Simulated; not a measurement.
# Single-point calculation, with input and output: CH8AlBOSi (charge +1)

System: CH8AlBOSi, charge +1, multiplicity 2.
Method: ROKS B3LYP5/aug-cc-pVTZ.

The geometry comes from this level: PBE0-D4/def2-TZVP. Figures and captions count atoms from 1; the log counts them from 0 in places.

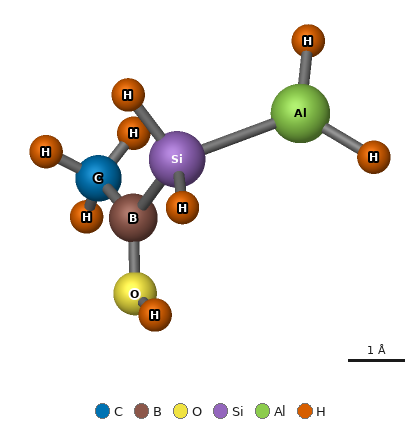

*The input geometry (ball-and-stick view, seen at a tilt). Sticks mark near contacts.*

### Key numbers

| quantity | value |
| --- | --- |
| outcome | converged |
| total energy | −18355.4466 eV |
| ⟨S²⟩ | 0.750 |
| SCF solution under orbital rotations | stable |
| largest force (length of the vector) | 3.173 eV/Å |
| hardware | 4 threads of Arm Neoverse V1, 23 GiB of memory available, shared host |
| wall time | 2.3 min (CPU time 8.8 min) |
| peak memory | 7.3 GiB |

### Input
```yaml
crystal:
  periodic: [false, false, false]
  atoms:
    - {symbol: C, position_ang: [-1.946060, 0.263134, -0.500651]}
    - {symbol: B, position_ang: [-0.651261, -0.605820, -0.628904]}
    - {symbol: O, position_ang: [-0.460388, -1.285812, -1.790697]}
    - {symbol: Si, position_ang: [0.739021, -0.691809, 0.864281]}
    - {symbol: Al, position_ang: [2.105772, 1.338810, 0.800989]}
    - {symbol: H, position_ang: [-1.732673, 1.268630, -0.124651]}
    - {symbol: H, position_ang: [-2.612620, -0.190378, 0.242813]}
    - {symbol: H, position_ang: [-2.493178, 0.342923, -1.443334]}
    - {symbol: H, position_ang: [0.330129, -1.831124, -1.801009]}
    - {symbol: H, position_ang: [1.602804, -1.904415, 0.700821]}
    - {symbol: H, position_ang: [0.064687, -0.791279, 2.193454]}
    - {symbol: H, position_ang: [3.513327, 1.363394, 0.060555]}
    - {symbol: H, position_ang: [1.560941, 2.689047, 1.441232]}
basis:
  gaussian: {orbitals: aug-cc-pVTZ}
total_charge: 1
magnetization: {spin_polarized: false, initial_magnetization: 1}
hamiltonian: {xc: {name: B3LYP5}}
accuracy: high
scf: {lower_state_search: light}
output: {forces: true}
```

Launch command:
```bash
dft run in.yaml --threads 4 --pin off --events-out ev --progress --plain --max-ram 10444MiB
```

### Log
```
Functional definition: B3LYP5
  name "B3LYP5"
  cite "Stephens, Devlin, Chabalowski & Frisch, J. Phys. Chem. 98, 11623 (1994) doi:10.1021/j100096a001"
  cite "Becke, Phys. Rev. A 38, 3098 (1988) doi:10.1103/PhysRevA.38.3098"
  cite "Lee, Yang & Parr, Phys. Rev. B 37, 785 (1988) doi:10.1103/PhysRevB.37.785"
  cite "Vosko, Wilk & Nusair, Can. J. Phys. 58, 1200 (1980) doi:10.1139/p80-159"
  parameter a0 = 0.2
  parameter ax = 0.72
  parameter ac = 0.81
  exchange = (1 - a0 - ax)*slater_x + ax*b88_x + a0*exact_x
  correlation = (1 - ac)*vwn5_c + ac*lyp_c
6426 factors; integrals over basis functions are off by at most 4.0e-9 eV
mean field evaluation 1: about -18330.1790 eV, gradient 1.0e2 eV
mean field evaluation 2: about -18330.2151 eV, gradient 1.0e2 eV
mean field evaluation 4: about -18335.4099 eV, gradient 6.8e1 eV
mean field evaluation 8: about -18355.3909 eV, gradient 3.5e0 eV
mean field evaluation 16: about -18355.4465 eV, gradient 1.3e-2 eV
mean field evaluation 32: about -18145.8292 eV, gradient 2.1e2 eV
mean field evaluation 64: about -18329.4886 eV, gradient 5.9e1 eV
mean field -18355.44653793 eV, -674.5502185003 hartree, gradient 5.5e-8 eV, S^2 0.750000; 5 other end points of the search recorded, 0 dependent functions left out
the calculation of the forces begins
reference -18355.44659937 eV, -674.5502207585 hartree; 27, 26 occupied and 395, 396 virtual orbitals, 6426 factors
Total energy: -18355.44659937 eV, -674.5502207585 hartree
Atom 0 at    -1.946060     0.263134    -0.500651 Å, force    -0.074234     0.253788     0.919647 eV/Å
Atom 1 at    -0.651261    -0.605820    -0.628904 Å, force    -1.207086     0.417861    -2.904200 eV/Å
Atom 2 at    -0.460388    -1.285812    -1.790697 Å, force     0.374334     0.319888     1.799860 eV/Å
Atom 3 at     0.739021    -0.691809     0.864281 Å, force    -0.051692    -1.619511     1.109503 eV/Å
Atom 4 at     2.105772     1.338810     0.800989 Å, force     0.910467     1.806822    -0.315016 eV/Å
Atom 5 at    -1.732673     1.268630    -0.124651 Å, force    -0.020811    -0.051436     0.002314 eV/Å
Atom 6 at    -2.612620    -0.190378     0.242813 Å, force    -0.038352     0.058506    -0.027356 eV/Å
Atom 7 at    -2.493178     0.342923    -1.443334 Å, force     0.244239    -0.215001    -0.074169 eV/Å
Atom 8 at     0.330129    -1.831124    -1.801009 Å, force     0.275098    -0.366688    -0.540987 eV/Å
Atom 9 at     1.602804    -1.904415     0.700821 Å, force    -0.045511     0.195255     0.010080 eV/Å
Atom 10 at     0.064687    -0.791279     2.193454 Å, force     0.133029     0.118746    -0.108772 eV/Å
Atom 11 at     3.513327     1.363394     0.060555 Å, force    -0.197667    -0.505447     0.028048 eV/Å
Atom 12 at     1.560941     2.689047     1.441232 Å, force    -0.301814    -0.412783     0.101047 eV/Å
Dipole moment:     0.382135     0.021617     0.268791 e Å
```

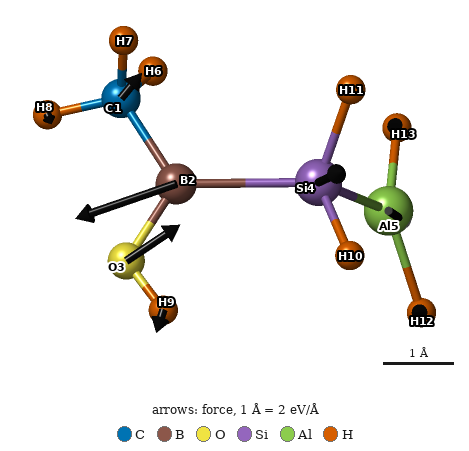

*Forces on the atoms as black arrows (ball-and-stick view, seen at a tilt; atoms are numbered from 1 in the order of the input); the smallest are left out.*

The largest act on B2 (3.17 eV/Å); Al5 (2.05 eV/Å); Si4 (1.96 eV/Å); O3 (1.87 eV/Å), among others. The geometry is not a stationary point of this energy.
